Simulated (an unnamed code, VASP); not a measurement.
## BaTiO3: VASP beside the unnamed code

One calculation is typed for both programs; each brings its own data sets and cutoff. How far apart do they land?

Method: plane waves, with VASP 6.6.1 beside it; relaxation of cell and atoms at LDA, DFT+U, in the unnamed code.

### Step 1. Set-up

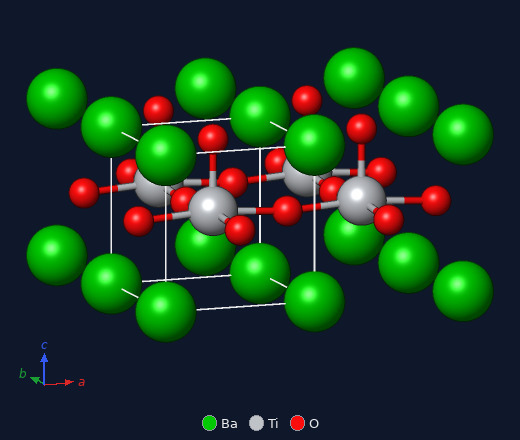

The cell as given, slightly off an axis (barium green, titanium light grey, oxygen red). 2×2×1 cells are drawn. Some periodic images of atoms are drawn too.

### Step 2. The unnamed code: relaxation of cell and atoms, LDA, DFT+U

The unnamed code runs on its default PAW (the set named soft_2) files.

The relaxed volume is the usual yardstick between codes: its relative difference is about their pressure difference at one cell divided by the bulk modulus.

Contents of input.yaml:

```yaml
crystal:
  lattice:
    - [3.99048, 0.0, 0.0]
    - [0.0, 3.99048, 0.0]
    - [0.0, 0.0, 4.02303]
  atoms:
    - { symbol: Ba, position: [0.0, 0.0, 0.0] }
    - { symbol: Ti, position: [0.5, 0.5, 0.522], spin: 1.0 }
    - { symbol: O, position: [0.0, 0.5, 0.488] }
    - { symbol: O, position: [0.5, 0.0, 0.488] }
    - { symbol: O, position: [0.5, 0.5, 0.979] }
hamiltonian:
  xc: lda
  pseudopotentials: { kind: paw }
  hubbard: { sites: [{ species: Ti, l: d, u_eff: 4.0 }] }
magnetization:
  spin_polarized: true
kpoints:
  mp_grid: { grid: [6, 6, 6] }
scf:
  occupations: { method: gaussian, width: 0.03 }
relax:
  f_tol: 0.01
  max_steps: 60
  cell: { stress_tol: 0.05 }
output:
  forces: true
  stress: true
  write_density: true
  write_potential: true
  elf: true
  volumetric_format: npy
```

Command:

```bash
$ dft run input.yaml --threads 4 --pin off --max-ram 9216MiB --backend cpu --events-out ev --progress --plain --runs-dir out
```

Numbers of over 12 decimals in the logs are rounded to 6 here.

What it wrote:

```text
Ba: projections on atomic orbitals take those of the free atom [Kr 4d10] 5s2 5p6 6s2, of charge +0.00 (hamiltonian.pseudopotentials.projection_atoms); the dataset's partial waves leave at most 9.7e-6 of an orbital's norm unspanned inside its sphere
Ti: projections on atomic orbitals take those of the free atom [Ne] 3s2 3p6 3d2 4s2, of charge +0.00 (hamiltonian.pseudopotentials.projection_atoms); the dataset's partial waves leave at most 4.1e-7 of an orbital's norm unspanned inside its sphere
O: projections on atomic orbitals take those of the free atom [He] 2s2 2p4, of charge +0.00 (hamiltonian.pseudopotentials.projection_atoms); the dataset's partial waves leave at most 1.9e-8 of an orbital's norm unspanned inside its sphere
Engine: dft, aarch64-unknown-linux-gnu
Pseudopotentials: kind: paw
Pseudopotential: Ba, paw, valence charge 10, recommended cutoff 420 eV (normal), Ba.paw
Pseudopotential: Ti, paw, valence charge 12, recommended cutoff 420 eV (normal), Ti.paw
Pseudopotential: O, paw, valence charge 6, recommended cutoff 420 eV (normal), O.paw
Functional definition: SPW92
  exchange = slater_x
  correlation = pw_c
Crystal: 5 atoms, lattice volume = 64.062 Å³
Basis set: ecut = 420 eV, 1245 PW (Γ)
Bands: 26, of which v1, the nominal top of the filled ones, is band 20 counted from 1 (19 counted from 0)
Symmetry: 8 space group operations
Space group: P4mm (ITA 99), of the structure as read, at distance tolerance 4.0e-5 Å
Magnetic group: BNS 99.163 (UNI 823), of the structure as read, at distance tolerance 4.0e-5 Å
k-points: 40 of 216 (time reversal used)
Non-local potential: Ba, projectors of the file, l = 0: 3, l = 1: 2, l = 2: 2, l = 3: 2
Non-local potential: Ti, projectors of the file, l = 0: 3, l = 1: 2, l = 2: 3, l = 3: 1
Non-local potential: O, projectors of the file, l = 0: 2, l = 1: 2, l = 2: 1
PAW form: soft (Blöchl's): semilocal exchange-correlation on the pseudo side does not see the compensation charge
PAW frozen core: Ba, regenerated for the run's functional, and the local potential with it (the file was generated under x = pbe(κ = 0.804, μ = 0.219515), c = pbe(β = 0.066725))
PAW frozen core: Ti, regenerated for the run's functional, and the local potential with it (the file was generated under x = pbe(κ = 0.804, μ = 0.219515), c = pbe(β = 0.066725))
PAW frozen core: O, regenerated for the run's functional, and the local potential with it (the file was generated under x = pbe(κ = 0.804, μ = 0.219515), c = pbe(β = 0.066725))
PAW one-centre angular grid: Ba, 194 points (default); XC on 64 Gauss nodes
PAW one-centre angular grid: Ti, 590 points (default); XC on 64 Gauss nodes
PAW one-centre angular grid: O, 110 points (default); XC on 64 Gauss nodes
Initial density: superposition of atomic densities (chi_scale 0.1, normalization cell, long waves kept (reshape's long-wave potential 0.00 eV rms))
Starting moments: Σ|m| = 1 μB on 1 of 5 sites
Initial wavefunctions: pseudopotential atomic-orbital guess
Functional: x = slater, c = lda
SCF iter   1: F=—  HF=-9901.482745 eV  |F-HF|=—  |Δ(HF+E_count)|=         —  Δρ=4.94e-2 (↑4.94e-2 ↓2.30e-2)  dr2=3.08e0  dr2_m=3.39e-1  M=0.000 μB ∫|m|=0.365 μB  β_m=0.30  ethr=3.10e-3  ⟨swp⟩=8.3  Hψ=11632  notcnv=0
preconditioner: auto → Resta (q_TF=auto, 2.522 Å⁻¹)  ε∞=5.3  [insulator: Δε(μ)=2.528 eV  Ē_g=12.322 eV  σ=0.030 eV  W_gap=1.00  n_scr=18 (ndim 8)  ℏωp=25.4 eV  f_vac=0.000  D(μ)=0.00/eV (n_scr^D=0)  ε∞_Penn≈5.3]
spin=Collinear: Resta preconditioning applied to the charge; magnetization (m = ρ↑ − ρ↓) channel mixes plain (no charge-response kernel on spin).
SCF iter   2: F=—  HF=-9901.085216 eV  |F-HF|=—  |Δ(HF+E_count)|=   3.98e-1  Δρ=3.19e-2 (↑3.19e-2 ↓1.80e-2)  dr2=1.28e0  dr2_m=1.69e-1  M=0.000 μB ∫|m|=0.340 μB  β_m=0.30  ethr=3.10e-3  ⟨swp⟩=2.7  Hψ=3390  notcnv=0  defer=146
SCF iter   3: F=—  HF=-9900.838587 eV  |F-HF|=—  |Δ(HF+E_count)|=   2.47e-1  Δρ=1.70e-2 (↑1.07e-2 ↓1.70e-2)  dr2=1.55e-1  dr2_m=7.75e-2  M=0.000 μB ∫|m|=0.345 μB  β_m=0.30  ethr=3.10e-3  ⟨swp⟩=3.4  Hψ=4476  notcnv=0  defer=149
SCF iter   4: F=—  HF=-9900.872140 eV  |F-HF|=—  |Δ(HF+E_count)|=   3.36e-2  Δρ=1.51e-2 (↑1.51e-2 ↓7.93e-3)  dr2=1.65e-1  dr2_m=5.32e-2  M=0.000 μB ∫|m|=0.252 μB  β_m=0.30  ethr=3.87e-4  ⟨swp⟩=3.1  Hψ=4600  notcnv=0  defer=150
SCF iter   5: F=—  HF=-9900.868464 eV  |F-HF|=—  |Δ(HF+E_count)|=   3.68e-3  Δρ=9.47e-3 (↑5.14e-3 ↓9.47e-3)  dr2=2.21e-2  dr2_m=2.79e-2  M=0.000 μB ∫|m|=0.230 μB  β_m=0.30  ethr=3.87e-4  ⟨swp⟩=3.2  Hψ=4391  notcnv=0  defer=147
SCF iter   6: F=—  HF=-9900.879473 eV  |F-HF|=—  |Δ(HF+E_count)|=   1.10e-2  Δρ=6.05e-3 (↑6.05e-3 ↓5.22e-3)  dr2=1.06e-3  dr2_m=1.82e-2  M=0.000 μB ∫|m|=0.186 μB  β_m=0.30  ethr=5.52e-5  ⟨swp⟩=3.0  Hψ=4202  notcnv=0  defer=148
SCF iter   7: F=—  HF=-9900.889000 eV  |F-HF|=—  |Δ(HF+E_count)|=   9.53e-3  Δρ=5.19e-3 (↑3.64e-3 ↓5.19e-3)  dr2=2.43e-3  dr2_m=1.13e-2  M=0.000 μB ∫|m|=0.157 μB  β_m=0.30  ethr=2.66e-6  ⟨swp⟩=2.7  Hψ=4083  notcnv=0  defer=148
Mixer restart at iter 7: flushing history
spin-set hold released at iteration 7 (site moments contracting): the magnetisation degrees of freedom join the quasi-Newton model from the next iteration; the mixer history was flushed
[...]
SCF iter   4: F=—  HF=-9900.924889 eV  |F-HF|=—  |Δ(HF+E_count)|=   3.46e-2  Δρ=1.65e-2 (↑1.65e-2 ↓1.04e-2)  dr2=1.28e-1  dr2_m=8.16e-2  M=0.000 μB ∫|m|=0.239 μB  β_m=0.30  ethr=3.81e-4  ⟨swp⟩=3.1  Hψ=4656  notcnv=0  defer=153
SCF iter   5: F=—  HF=-9900.940226 eV  |F-HF|=—  |Δ(HF+E_count)|=   1.53e-2  Δρ=1.33e-2 (↑4.99e-3 ↓1.33e-2)  dr2=6.61e-2  dr2_m=4.17e-2  M=0.000 μB ∫|m|=0.223 μB  β_m=0.30  ethr=3.20e-4  ⟨swp⟩=3.1  Hψ=4183  notcnv=0  defer=149
SCF iter   6: F=—  HF=-9900.944696 eV  |F-HF|=—  |Δ(HF+E_count)|=   4.47e-3  Δρ=7.83e-3 (↑7.83e-3 ↓6.15e-3)  dr2=2.14e-3  dr2_m=2.71e-2  M=0.000 μB ∫|m|=0.174 μB  β_m=0.30  ethr=1.65e-4  ⟨swp⟩=3.0  Hψ=4308  notcnv=0  defer=149
SCF iter   7: F=—  HF=-9900.954272 eV  |F-HF|=—  |Δ(HF+E_count)|=   9.58e-3  Δρ=6.08e-3 (↑4.68e-3 ↓6.08e-3)  dr2=2.33e-3  dr2_m=1.61e-2  M=0.000 μB ∫|m|=0.146 μB  β_m=0.30  ethr=5.34e-6  ⟨swp⟩=2.6  Hψ=4163  notcnv=0  defer=149
Mixer restart at iter 7: flushing history
spin-set hold released at iteration 7 (site moments contracting): the magnetisation degrees of freedom join the quasi-Newton model from the next iteration; the mixer history was flushed
SCF iter   8: F=—  HF=-9900.960028 eV  |F-HF|=—  |Δ(HF+E_count)|=   5.76e-3  Δρ=4.46e-3 (↑4.05e-3 ↓4.46e-3)  dr2=3.41e-4  dr2_m=1.01e-2  M=0.000 μB ∫|m|=0.120 μB  β_m=0.65  ethr=5.34e-6  ⟨swp⟩=2.0  Hψ=2914  notcnv=0  defer=149
SCF iter   9: F=—  HF=-9900.970456 eV  |F-HF|=—  |Δ(HF+E_count)|=   1.04e-2  Δρ=2.43e-3 (↑4.54e-4 ↓2.43e-3)  dr2=4.63e-3  dr2_m=5.97e-4  M=0.000 μB ∫|m|=0.036 μB  β_m=0.57  ethr=8.53e-7  ⟨swp⟩=2.6  Hψ=4307  notcnv=0  defer=149
SCF iter  10: F=—  HF=-9900.969986 eV  |F-HF|=—  |Δ(HF+E_count)|=   4.70e-4  Δρ=7.10e-4 (↑7.10e-4 ↓4.89e-4)  dr2=6.30e-5  dr2_m=1.96e-4  M=0.000 μB ∫|m|=0.016 μB  β_m=0.78  ethr=8.53e-7  ⟨swp⟩=2.3  Hψ=4067  notcnv=0  defer=149
SCF iter  11: F=—  HF=-9900.970106 eV  |F-HF|=—  |Δ(HF+E_count)|=   1.20e-4  Δρ=1.35e-4 (↑9.74e-5 ↓1.35e-4)  dr2=1.72e-6  dr2_m=7.19e-6  M=0.000 μB ∫|m|=0.004 μB  β_m=0.89  ethr=1.58e-7  ⟨swp⟩=2.1  Hψ=3254  notcnv=0  defer=149
SCF iter  12: F=—  HF=-9900.970110 eV  |F-HF|=—  |Δ(HF+E_count)|=   4.86e-6  Δρ=2.18e-5 (↑2.18e-5 ↓1.74e-5)  dr2=6.65e-7  dr2_m=3.60e-8  M=0.000 μB ∫|m|=0.000 μB  β_m=0.78  ethr=4.30e-9  ⟨swp⟩=2.4  Hψ=3683  notcnv=0  defer=149
iter 13 did not close the SCF: its close was put off for a magnetic moment that had not settled (scf_convergence_deferred on its scf_iter line)
SCF iter  13: F=-9900.970110 eV  HF=-9900.970110 eV  |F-HF|=3.31e-8  |Δ(HF+E_count)|=   1.84e-7  Δρ=6.28e-6 (↑4.36e-6 ↓6.28e-6)  dr2=5.14e-8  dr2_m=4.80e-9  M=0.000 μB ∫|m|=0.000 μB  β_m=0.89  ethr=2.50e-10  ⟨swp⟩=2.5  Hψ=6116  notcnv=0
SCF iter  14: F=-9900.970110 eV  HF=-9900.970110 eV  |F-HF|=9.64e-10  |Δ(HF+E_count)|=  9.20e-10  Δρ=8.02e-7 (↑7.89e-7 ↓8.02e-7)  dr2=1.17e-9  dr2_m=3.22e-11  M=0.000 μB ∫|m|=0.000 μB  ethr=1.29e-10  ⟨swp⟩=1.1  Hψ=5100  notcnv=0
SCF 1 converged in 14 iterations: F = -9900.970110 eV  dr2 = 1.17e-9
SCF converged after 5 iterations
Magnetization: 0.0000 μB (20.0000 up, 20.0000 down)
Absolute magnetization: 0.0000 μB (∫|ρ↑−ρ↓|, with the PAW one-centre terms)
Spin contamination: 0.0000 ħ² per cell (⟨S²⟩ above its minimum at these occupations)
Per-site moments (μB) at R_I (Å): [(1.5088022678378016e-8, 1.150329), (3.340311533748775e-7, 0.813145), (-2.08151153422144e-7, 0.813505), (-2.081511533233629e-7, 0.813505), (-2.1560754761673512e-7, 0.813145)]
Free energy (F): -9900.970110 eV
Harris-Foulkes:  -9900.970110 eV  (|F-HF|=5.46e-12)
Internal energy: -9900.970110 eV  (E = F + TS)
E sigma→0 (E₀):  -9900.970110 eV
Fermi energy:    11.866170 eV
--- Per-component energies (eV) ---
  E_band       = -126.320725
  E_kinetic    = 969.711786
  E_local      = -2038.536240  (includes V_loc(G=0)·N_el)
  E_nonlocal   = 214.880863
  E_hartree    = 792.380262
  E_xc         = -486.687638
  E_vxc        = -544.506431  (∫ρ·V_xc dr)
  E_hubbard    = 3.415573  (on-site DFT+U / exact-exchange correction)
  E_vhub       = 2.349795  (the Hubbard potential's part of the band-sum identity)
  E_paw        = -6494.519745  (= ΣΔE_a)
  E_vpaw       = -314.988635  (= ΣTr[D̂ρ^β])
  E_aug_tail   = 0.007658  (compensation charges beyond the density's cutoff)
  E_ewald      = -2862.521861
  E_core_change = 0.899230  (= ΣΔE_core)
  E_smearing   = -0.000000  (= −TS)
  E_closure    = 0.000000  (closes the sum)
  Σ components = -9900.970110   (vs F -9900.970110, Δ=0.00e0)
--- Forces (eV/Å), atoms counted from 1 ---
  atom   1  Ba     0.00000000     0.00000000    -0.00011220
  atom   2  Ti     0.00000000     0.00000000    -0.00066121
  atom   3  O      0.00000000    -0.00000000     0.00069110
  atom   4  O     -0.00000000     0.00000000     0.00069110
  atom   5  O      0.00000000     0.00000000    -0.00058467
  max |Σ_I F_I| component: 2.41e-5 eV/Å
--- Stress (GPa, compression-positive) ---
       -0.011593      -0.000000      -0.000000
       -0.000000      -0.011593       0.000000
       -0.000000       0.000000      -0.010860
  P = ⅓ Tr σ = -0.0113 GPa (-0.113 kbar)
--- Band table (eV; the first three rows and the last of 80) ---
  k-point 0 ↑: bands = [... 16 lower, 9.5109, 10.6359, 10.6359, 10.6359, 12.9994, 12.9994, 12.9994, 14.7764, ... 2 higher]
  k-point 1 ↑: bands = [... 16 lower, 9.2699, 9.9840, 10.4452, 10.4452, 13.0314, 13.4824, 13.4824, 14.8016, ... 2 higher]
  k-point 2 ↑: bands = [... 16 lower, 9.0188, 9.0785, 10.1275, 10.1275, 13.0975, 14.3056, 14.3056, 14.8265, ... 2 higher]
  k-point 39 ↓: bands = [... 16 lower, 8.5441, 10.7330, 10.7330, 10.7330, 15.3211, 15.3211, 15.3211, 17.6247, ... 2 higher]
--- Relaxed structure (7 steps of the walk, 7 accepted, 2 SCFs on fresh bases) ---
  F+E_penalty+E_count = -9900.97011020 eV   max|allowed force component| = 6.863e-4 eV/Å   (the final SCF, on the basis selected at the relaxed cell)
  cell:  # Å, volume = 61.3617 Å³
    - [3.944265, 0, -1.902960344920522e-17]
    - [0, 3.944265, 0]
    - [-1.9184826277604722e-17, 0, 3.944254]
  atoms:
    - { symbol: Ba, position: [-8.89577163570275e-19, 0, -0.00454158] }
    - { symbol: Ti, position: [0.500000, 0.500000, 0.495542] }
    - { symbol: O, position: [1.437335363300442e-18, 0.500000, 0.495338] }
    - { symbol: O, position: [0.500000, 0, 0.495338] }
    - { symbol: O, position: [0.500000, 0.500000, 0.995323] }
```

The job ended after 96 s (4 threads of Arm Neoverse N1, shared host; peak memory 0.55 GiB).

(Continued in part 2 of 2.)

[Lines on the potential files, build, host, timing and source positions are cut from VASP's logs without a mark.]

[Logs are printed without paths, hosts, clocks, repeated set-up lines and the standing remarks that a program may print on its own settings, such as how far it seeks lower states.]

[Hosts, paths, dates, database ids (printed as entryN), source tags and the programs' standing remarks are cut or masked in the printed files.]
